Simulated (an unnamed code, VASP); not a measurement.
## RbCl in two plane-wave programs

Wanted: the spread between two codes on one cell, functional and k mesh.

Calculated with the unnamed code; plane waves, with VASP 6.6.1 beside it; single point at LDA.

## 1. Set-up

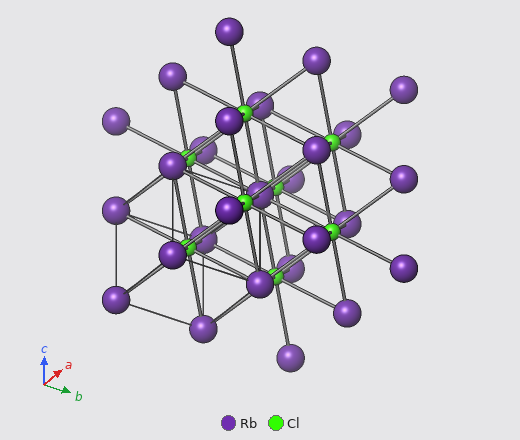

The starting structure, seen from a free direction (rubidium purple, chlorine green). 2×2×2 cells are drawn. Some periodic images of atoms are drawn too.

## 2. The unnamed code: single point, LDA

The unnamed code runs on its default PAW (the set named soft_2) files.

A single point gives forces, pressure and levels at one fixed geometry, so differences don't come from the geometry; what else differs is listed under the comparison.

File input.yaml:

```yaml
crystal:
  lattice:
    - [3.74, 0.0, 0.0]
    - [0.0, 3.74, 0.0]
    - [0.0, 0.0, 3.74]
  atoms:
    - { symbol: Rb, position: [0.0, 0.0, 0.0] }
    - { symbol: Cl, position: [0.5, 0.5, 0.5] }
hamiltonian:
  xc: lda
  pseudopotentials: { kind: paw }
kpoints:
  mp_grid: { grid: [5, 5, 5] }
scf:
  occupations: { method: gaussian, width: 0.01 }
  n_extra_bands: 4
output:
  forces: true
  stress: true
  eigenvalues: true
```

The run is started by

```bash
dft run input.yaml --threads 2 --pin off --max-ram 4608MiB --backend cpu --events-out ev --progress --plain --runs-dir out
```

Numbers of over 12 decimals in the logs are rounded to 6 here.

The log of the run:

```text
scf.n_extra_bands = 4 over 8 filled bands (N_el = 16.0): the run solves 12 bands
Engine: dft, aarch64-unknown-linux-gnu
Pseudopotentials: kind: paw
Pseudopotential: Rb, paw, valence charge 9, recommended cutoff 420 eV (normal), Rb.paw
Pseudopotential: Cl, paw, valence charge 7, recommended cutoff 420 eV (normal), Cl.paw
Functional definition: SPW92
  exchange = slater_x
  correlation = pw_c
Crystal: 2 atoms, lattice volume = 52.314 Å³
Basis set: ecut = 420 eV, 1021 PW (Γ)
Bands: 12, of which v1, the nominal top of the filled ones, is band 8 counted from 1 (7 counted from 0)
Symmetry: 48 space group operations
Space group: Pm-3m (ITA 221), of the structure as read, at distance tolerance 3.7e-5 Å
k-points: 10 of 125
Non-local potential: Rb, projectors of the file, l = 0: 3, l = 1: 2, l = 2: 2
Non-local potential: Cl, projectors of the file, l = 0: 2, l = 1: 2, l = 2: 2
PAW form: soft (Blöchl's): semilocal exchange-correlation on the pseudo side does not see the compensation charge
PAW frozen core: Rb, regenerated for the run's functional, and the local potential with it (the file was generated under x = pbe(κ = 0.804, μ = 0.219515), c = pbe(β = 0.066725))
PAW frozen core: Cl, regenerated for the run's functional, and the local potential with it (the file was generated under x = pbe(κ = 0.804, μ = 0.219515), c = pbe(β = 0.066725))
PAW one-centre angular grid: Rb, 110 points (default); XC on 64 Gauss nodes
PAW one-centre angular grid: Cl, 110 points (default); XC on 64 Gauss nodes
Initial density: superposition of atomic densities (neutral atoms: chi_scale 0, normalization atom), corrected by the library's trained network
Initial wavefunctions: pseudopotential atomic-orbital guess
Functional: x = slater, c = lda
SCF iter   1: F=—  HF=-4218.751722 eV  |F-HF|=—  |Δ(HF+E_count)|=         —  Δρ=6.61e-3  dr2=2.37e-2  ethr=1.77e-3  ⟨swp⟩=8.1  Hψ=854  notcnv=0
preconditioner: auto → none  [insulator: Δε(μ)=5.234 eV  Ē_g=13.996 eV  σ=0.010 eV  W_gap=1.00  n_scr=6 (ndim 8)  ℏωp=19.2 eV  f_vac=0.000  D(μ)=0.00/eV (n_scr^D=0)  ε∞_Penn≈2.9]
SCF iter   2: F=—  HF=-4218.745647 eV  |F-HF|=—  |Δ(HF+E_count)|=   6.07e-3  Δρ=2.97e-3  dr2=2.29e-3  ethr=1.48e-4  ⟨swp⟩=2.9  Hψ=285  notcnv=0
SCF iter   3: F=—  HF=-4218.745129 eV  |F-HF|=—  |Δ(HF+E_count)|=   5.18e-4  Δρ=1.25e-3  dr2=4.33e-4  ethr=1.43e-5  ⟨swp⟩=2.3  Hψ=193  notcnv=0
SCF iter   4: F=—  HF=-4218.745039 eV  |F-HF|=—  |Δ(HF+E_count)|=   9.00e-5  Δρ=4.43e-5  dr2=3.10e-7  ethr=2.71e-6  ⟨swp⟩=1.0  Hψ=120  notcnv=0
SCF iter   5: F=—  HF=-4218.745045 eV  |F-HF|=—  |Δ(HF+E_count)|=   6.26e-6  Δρ=1.15e-5  dr2=1.51e-8  ethr=1.94e-9  ⟨swp⟩=3.4  Hψ=257  notcnv=0
SCF iter   6: F=-4218.745045 eV  HF=-4218.745045 eV  |F-HF|=1.08e-9  |Δ(HF+E_count)|=   2.40e-9  Δρ=1.96e-6  dr2=1.61e-9  ethr=9.41e-11  ⟨swp⟩=2.7  Hψ=439  notcnv=0
SCF 1 converged in 6 iterations: F = -4218.745045 eV  dr2 = 1.61e-9
  greatest PAW one-centre occupation: 0.973 electrons in one spin orbital (limit 2), on the Rb atom at site 0 (counted from 0), in its partial waves of l = 0
SCF converged after 6 iterations
Free energy (F): -4218.745045 eV
Harris-Foulkes:  -4218.745045 eV  (|F-HF|=1.08e-9)
Internal energy: -4218.745045 eV  (E = F + TS)
E sigma→0 (E₀):  -4218.745045 eV
Fermi energy:    6.341188 eV
--- Per-component energies (eV) ---
  E_band       = -68.676341
  E_kinetic    = 356.334702
  E_local      = -651.735343  (includes V_loc(G=0)·N_el)
  E_nonlocal   = 207.711903
  E_hartree    = 158.510213
  E_xc         = -236.543872
  E_vxc        = -259.886245  (∫ρ·V_xc dr)
  E_paw        = -3148.900685  (= ΣΔE_a)
  E_vpaw       = -38.121394  (= ΣTr[D̂ρ^β])
  E_aug_tail   = 0.000098  (compensation charges beyond the density's cutoff)
  E_ewald      = -904.583813
  E_core_change = 0.461751  (= ΣΔE_core)
  E_smearing   = -0.000000  (= −TS)
  E_closure    = -0.000000  (closes the sum)
  Σ components = -4218.745045   (vs F -4218.745045, Δ=0.00e0)
--- Forces (eV/Å), atoms counted from 1 ---
  atom   1  Rb    -0.00000000     0.00000000     0.00000000
  atom   2  Cl     0.00000000    -0.00000000     0.00000000
  max |Σ_I F_I| component: 2.63e-30 eV/Å
--- Stress (GPa, compression-positive) ---
        1.059974       0.000000       0.000000
        0.000000       1.059974       0.000000
        0.000000      -0.000000       1.059974
  P = ⅓ Tr σ = 1.0600 GPa (10.600 kbar)
--- Band table (eV; the first three rows and the last of 10) ---
  k-point 0: bands = [... 4 lower, -4.3978, 3.6560, 3.6560, 3.6560, 9.0201, 9.4699, 9.4699, 15.0318]
  k-point 1: bands = [... 4 lower, -4.3537, 2.8621, 3.5790, 3.5790, 9.8351, 10.0759, 10.5702, 14.8086]
  k-point 2: bands = [... 4 lower, -4.2804, 1.8823, 3.4479, 3.4479, 10.7826, 11.9801, 12.4246, 13.6829]
  k-point 9: bands = [... 4 lower, -4.8647, 2.2222, 2.2222, 2.4246, 12.3658, 13.1739, 13.1739, 14.1343]
```

Run time: 0.79 s. Hardware: 2 threads of Arm Neoverse N1, shared host; peak memory 0.24 GiB; 1.2 s of CPU time.

The run ends at a pressure of 1.06 GPa.

## 3. VASP: single point, LDA

The same cell, functional (in two slightly different forms), mesh and smearing now go to VASP, with its own data sets and cutoff.

Lines of VASP's logs that name or quote its potential files are left out.

File INCAR:

```
SYSTEM = RbCl
PREC = Accurate
ENCUT = 400
EDIFF = 1E-07
NELM = 100
ISMEAR = 0
SIGMA = 0.01
LREAL = .FALSE.
ALGO = Normal
GGA = CA
NBANDS = 14
LORBIT = 11
LWAVE = .FALSE.
LCHARG = .FALSE.
KPAR = 4
```

File POSCAR:

```
RbCl
1.0
    3.7400000000      0.0000000000      0.0000000000
    0.0000000000      3.7400000000      0.0000000000
    0.0000000000      0.0000000000      3.7400000000
Rb Cl
1 1
Direct
    0.0000000000      0.0000000000      0.0000000000
    0.5000000000      0.5000000000      0.5000000000
```

File KPOINTS:

```
Automatic mesh
0
Gamma
5 5 5
0 0 0
```

PAW data sets: Rb_sv and Cl (PBE family, release 64).

The run is started by

```bash
mpirun -np 4 vasp_std
```

The log of the run:

```text
[banner, memory and clock lines left out]
running    4 mpi-ranks, on    1 nodes
 distrk:  each k-point on    1 cores,    4 groups
 distr:  one band on    1 cores,    1 groups

 POSCAR found type information on POSCAR RbCl
 POSCAR found :  2 types and       2 ions
|                                                                             |
|               ----> ADVICE to this user running VASP <----                  |
|                                                                             |
|     You enforced a specific xc type in the INCAR file but a different       |
|     [... a line on the potential file left out ...]
|     I HOPE YOU KNOW WHAT YOU ARE DOING!                                     |
|                                                                             |

 LDA part: xc-table for (Slater(with rela. corr.)+CA(PZ))
 , standard interpolation
 POSCAR, INCAR and KPOINTS ok, starting setup
 FFT: planning ... GRIDC
 FFT: planning ... GRID_SOFT
 FFT: planning ... GRID
 WAVECAR not read
 entering main loop
       N       E                     dE             d eps       ncg     rms          rms(c)
DAV:   1     0.628874753680E+02    0.62887E+02   -0.61637E+03   280   0.835E+02
DAV:   2    -0.433989943507E+01   -0.67227E+02   -0.64074E+02   416   0.170E+02
DAV:   3    -0.755870609117E+01   -0.32188E+01   -0.32120E+01   354   0.368E+01
DAV:   4    -0.762282758961E+01   -0.64121E-01   -0.64116E-01   394   0.557E+00
DAV:   5    -0.762350921678E+01   -0.68163E-03   -0.68162E-03   368   0.481E-01    0.358E+00
DAV:   6    -0.736367143493E+01    0.25984E+00   -0.27873E-01   328   0.353E+00    0.261E+00
DAV:   7    -0.732702810249E+01    0.36643E-01   -0.77872E-02   358   0.194E+00    0.138E+00
DAV:   8    -0.732321838741E+01    0.38097E-02   -0.12220E-02   364   0.686E-01    0.124E-01
DAV:   9    -0.732302599446E+01    0.19239E-03   -0.61485E-04   352   0.164E-01    0.691E-02
DAV:  10    -0.732303142712E+01   -0.54327E-05   -0.12222E-04   376   0.716E-02    0.172E-02
DAV:  11    -0.732303266184E+01   -0.12347E-05   -0.24773E-06   334   0.110E-02    0.695E-03
DAV:  12    -0.732303262529E+01    0.36550E-07   -0.96695E-07   334   0.777E-03
   1 F= -.73230326E+01 E0= -.73230326E+01  d E =-.280108E-68
```

OUTCAR, selected parts (step 3):

```text
ion  position               nearest neighbor table
   1  0.000  0.000  0.000-   2 3.24   2 3.24   2 3.24   2 3.24   2 3.24   2 3.24   2 3.24   2 3.24

  LATTYP: Found a simple cubic cell.
 ALAT       =     3.7400000000

 Subroutine GETGRP returns: Found 48 space group operations
 (whereof 48 operations were pure point group operations)

The static configuration has the point symmetry O_h .

 Found     10 irreducible k-points:

   k-points           NKPTS =     10   k-points in BZ     NKDIM =     10   number of bands    NBANDS=     14

   dimension x,y,z NGX =    24 NGY =   24 NGZ =   24
   dimension x,y,z NGXF=    48 NGYF=   48 NGZF=   48

   ENCUT  =  400.0 eV  29.40 Ry    5.42 a.u.   6.10  6.10  6.10*2*pi/ulx,y,z

   NELECT =      16.0000    total number of electrons

 k-points in reciprocal lattice and weights: Automatic mesh
   0.00000000  0.00000000  0.00000000       0.008
   0.20000000  0.00000000  0.00000000       0.048
   0.40000000  0.00000000  0.00000000       0.048
   0.20000000  0.20000000  0.00000000       0.096
   0.40000000  0.20000000  0.00000000       0.192
   0.40000000  0.40000000  0.00000000       0.096
   0.20000000  0.20000000  0.20000000       0.064
   0.40000000  0.20000000  0.20000000       0.192
   0.40000000  0.40000000  0.20000000       0.192
   0.40000000  0.40000000  0.40000000       0.064

 average (electrostatic) potential at core
       1 -36.3621       2 -93.0196

 E-fermi :  -0.1196

 k-point     1 :       0.0000    0.0000    0.0000
  band No.  band energies     occupation
    ...
      4      -8.3013      2.00000
      5      -8.3013      2.00000
      6      -0.2486      2.00000
      7      -0.2486      2.00000
      8      -0.2486      2.00000
      9       5.1322      0.00000
     10       5.5565      0.00000
     11       5.5565      0.00000
     12      11.1655      0.00000
     13      11.1655      0.00000
    ...

 k-point     2 :       0.2000    0.0000    0.0000
  band No.  band energies     occupation
    ...
      4      -8.2571      2.00000
      5      -8.2571      2.00000
      6      -1.0450      2.00000
      7      -0.3271      2.00000
      8      -0.3271      2.00000
      9       5.9222      0.00000
     10       6.1869      0.00000
     11       6.6645      0.00000
     12      10.9353      0.00000
     13      10.9353      0.00000
    ...

 k-point     3 :       0.4000    0.0000    0.0000
  band No.  band energies     occupation
    ...
      4      -8.1833      2.00000
      5      -8.1833      2.00000
      6      -2.0283      2.00000
      7      -0.4608      2.00000
      8      -0.4608      2.00000
      9       6.8603      0.00000
     10       8.0882      0.00000
     11       8.5319      0.00000
     12       9.8962      0.00000
     13      10.9237      0.00000
    ...

  Total        0.3908609      0.3908609      0.3908609      0.0000000      0.0000000      0.0000000
  in kB       11.9706586     11.9706586     11.9706586      0.0000000      0.0000000      0.0000000
  external PRESSURE =      11.9706586 kB  Pullay stress =       0.0000000 kB

  energy-cutoff  :      400.00
  volume of cell :       52.31
      direct lattice vectors                 reciprocal lattice vectors
     3.740000000  0.000000000  0.000000000     0.267379679  0.000000000  0.000000000
     0.000000000  3.740000000  0.000000000     0.000000000  0.267379679  0.000000000
     0.000000000  0.000000000  3.740000000     0.000000000  0.000000000  0.267379679

 POSITION                                       TOTAL-FORCE (eV/Angst)
 -----------------------------------------------------------------------------------
      0.00000      0.00000      0.00000         0.000000      0.000000      0.000000
      1.87000      1.87000      1.87000         0.000000      0.000000      0.000000
 -----------------------------------------------------------------------------------
    total drift:                                0.000000      0.000000     -0.000000

  FREE ENERGIE OF THE ION-ELECTRON SYSTEM (eV)
  ---------------------------------------------------
  free  energy   TOTEN  =        -7.3230326253 eV

  energy  without entropy=       -7.3230326253  energy(sigma->0) =       -7.32303263

 total charge
# of ion       s       p       d       tot
------------------------------------------
    1        1.938   5.359   0.036   7.334
    2        1.574   3.519   0.000   5.093
--------------------------------------------------
tot          3.513   8.878   0.036  12.427

[... 3 further parts left out ...]
```

The run ends at a pressure of 1.20 GPa.

## 4. Differences

Known differences besides the PAW data sets themselves: the two LDA forms differ slightly; the cutoff is 420 eV in the unnamed code and 400 eV in VASP; the unnamed code makes its cores anew for this functional, VASP keeps those of its PBE data sets. Total energies have different zeros and are not compared.

Both answers:

```
              quantity  unnamed  VASP  difference
        pressure (GPa)    1.06   1.20       -0.14
gap on the k mesh (eV)   5.358  5.374      -0.017
```

## 5. Summary of results

```json
{
 "difference in gap on the k mesh (single point, LDA)": "-0.017 eV"
}
```

The difference in gap on the k mesh is -0.017 eV (single point, LDA), within the 0.08 eV picked in this series as the mark of a large difference. Differences of this kind measure data sets and numerical settings, not the functional's error against experiment.

[Lines on the potential files, build, host, timing and source positions are cut from VASP's logs without a mark.]

[Logs are printed without paths, hosts, clocks, repeated set-up lines and the standing remarks that a program may print on its own settings, such as how far it seeks lower states.]

[Hosts, paths, dates, database ids (printed as entryN), source tags and the programs' standing remarks are cut or masked in the printed files.]
